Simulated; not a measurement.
# MgTe: p-type power factor against doping

MgTe in the hexagonal space group P6₃mc, with a = 4.520 Å and c = 7.330 Å, at 300 K. Bands from Quantum ESPRESSO (PBEsol, 12 × 12 × 8 k-points) were interpolated to a fine mesh. The Boltzmann equation is solved for rigid bands with a constant relaxation time τ.

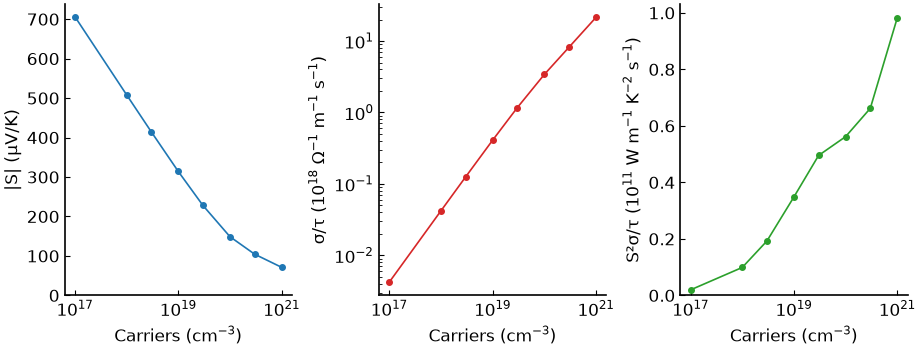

More holes conduct better but lower |S|; S²σ weighs the two. Here S²σ/τ still rises at 10²¹ cm⁻³, the heaviest doping shown, where |S| is 71 µV/K. To turn this into a power factor one needs τ, which these bands don't give: with τ = 10 fs it would be 9.8 µW cm⁻¹ K⁻². Dopants may not dissolve in such amounts. Spin–orbit coupling is left out; it would split the bands at the edges, which can change the curves for holes most.

Unless a measurement is named, the values are calculated.

Wall times in the study that this comes from, which may hold more runs than are used here (PBEsol, MgTe, 4 atoms), on shared hosts:

| program | run | k-mesh | cutoff | dense mesh | hardware | runs | wall time |
| --- | --- | --- | --- | --- | --- | --- | --- |
| Quantum ESPRESSO's pw.x | SCF | 6×6×4 | 84 Ry | – | 4 MPI ranks of Arm Neoverse V2 | 1 | 27 s |
| Quantum ESPRESSO's pw.x | SCF | 9×9×4 | 84 Ry | – | 4 MPI ranks of Arm Neoverse V2 | 1 | 60 s |
| Quantum ESPRESSO's pw.x | states at fixed density | 18×18×8 | 84 Ry | 18×18×8 | 4 MPI ranks of Arm Neoverse V2 | 1 | 2.6 min |
| Quantum ESPRESSO's pw.x | bands at fixed density | – | 84 Ry | – | 4 MPI ranks of Arm Neoverse V2 | 9 | 6.1 s to 3 min each |
| Quantum ESPRESSO's pw.x | relaxation of atoms | 6×6×4 | 84 Ry | – | 4 MPI ranks of Arm Neoverse V2 | 6 | 2.5 to 5.6 min each |
| Quantum ESPRESSO's ph.x | phonons by linear response | 9×9×4 | 84 Ry | – | 4 MPI ranks of Arm Neoverse V2 | 1 | 38 min |
| Quantum ESPRESSO's dynmat.x | zone-centre modes, IR and Raman | 9×9×4 | 84 Ry | – | 1 thread of Arm Neoverse V2 | 3 | 0.47 s each |
| Quantum ESPRESSO's pw.x | SCF | 9×9×4 | 45 Ry | – | 4 MPI ranks of Arm Neoverse V2 | 1 | 18 s |
| Quantum ESPRESSO's pw.x | states at fixed density | 12×12×8 | 45 Ry | 12×12×8 | 4 MPI ranks of Arm Neoverse V2 | 1 | 28 s |
| Quantum ESPRESSO's pw.x | bands at fixed density | – | 45 Ry | – | 4 MPI ranks of Arm Neoverse V2 | 3 | 6.4 to 71 s each |

Each time is that of one step. Some steps read the files of earlier runs, which need not all be listed here.

[This study's Quantum ESPRESSO runs used version 7.5.]
